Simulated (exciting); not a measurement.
LuCuS2, space group P3m1, S K edge of atom 4, with 1 Cu at 2.28 Å and 3 Lu at 2.61 Å (distorted tetrahedral, site symmetry 3m); the tensor is averaged over the atoms equivalent by symmetry. Method: exciting, all-electron LAPW+lo, LDA, exchange and screened direct term (singlet BSE), 5×5×2 shifted k points, 33 conduction bands, |G+q| up to 3 bohr⁻¹, full RPA screening with nempty = 59, Lorentzian half width 0.45 eV.

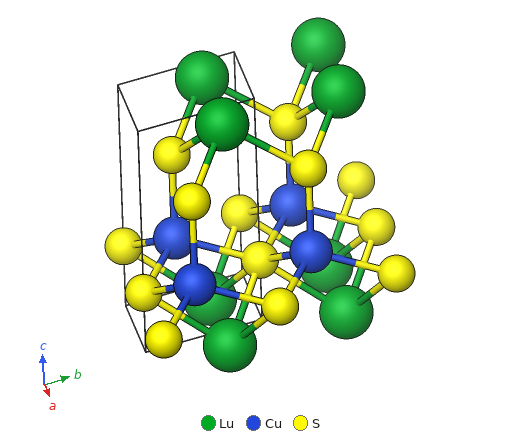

The structure (lutetium green, copper blue, sulfur yellow). 2×2×1 cells are drawn. Some periodic images of atoms are drawn too.

```
Lu Cu S
1.0
     3.82995    0.00000    0.00000
    -1.91498    3.31684    0.00000
     0.00000    0.00000    6.06581
Lu Cu S
1 1 2
Direct
  0.33333 0.66667 0.00287
  0.66667 0.33333 0.39768
  0.00000 0.00000 0.26903
  0.66667 0.33333 0.77343
```

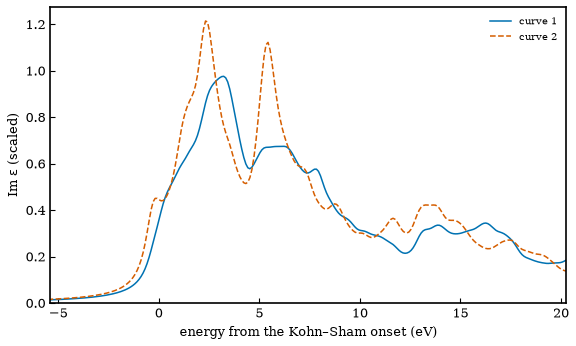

Energy from the Kohn–Sham onset, core level to the lowest empty state found on the meshes used; scaled to the maximum of the polarisation mean.

**Question.** The curves are the diagonal elements of Im ε for ε ∥ c and ⊥ c. Which is which?

Curve 1: ε ⊥ c, maxima 3.2 eV (0.98), 6.2 eV (0.67) and 7.8 eV (0.58); 2 lower ones aren't listed. Curve 2: ε ∥ c, maxima 2.3 eV (1.21), 5.4 eV (1.12) and 8.7 eV (0.43); 3 lower ones aren't listed. A K edge probes the empty p states along ε, which follow the bonds' lengths and directions.

Wall times in the study that this comes from, which may hold more runs than are used here (exciting, LDA, LAPW, LuCuS2, 4 atoms, k-mesh 5×5×2), all on 2 MPI ranks of Arm Neoverse V1, shared host:

| run | empty bands | runs | wall time |
| --- | --- | --- | --- |
| SCF | – | 2 | 66 to 74 s each |
| core-level BSE | 33 | 1 | 34 min |

Each time is that of one step. Some steps read the files of earlier runs, which need not all be listed here.

[Banner, clock and machine lines of the logs are left out without a mark of their own.]

[Logs are printed without paths, hosts, clocks, repeated set-up lines and the standing remarks that a program may print on its own settings, such as how far it seeks lower states.]

[Hosts, paths, dates, database ids (printed as entryN), source tags and the programs' standing remarks are cut or masked in the printed files.]
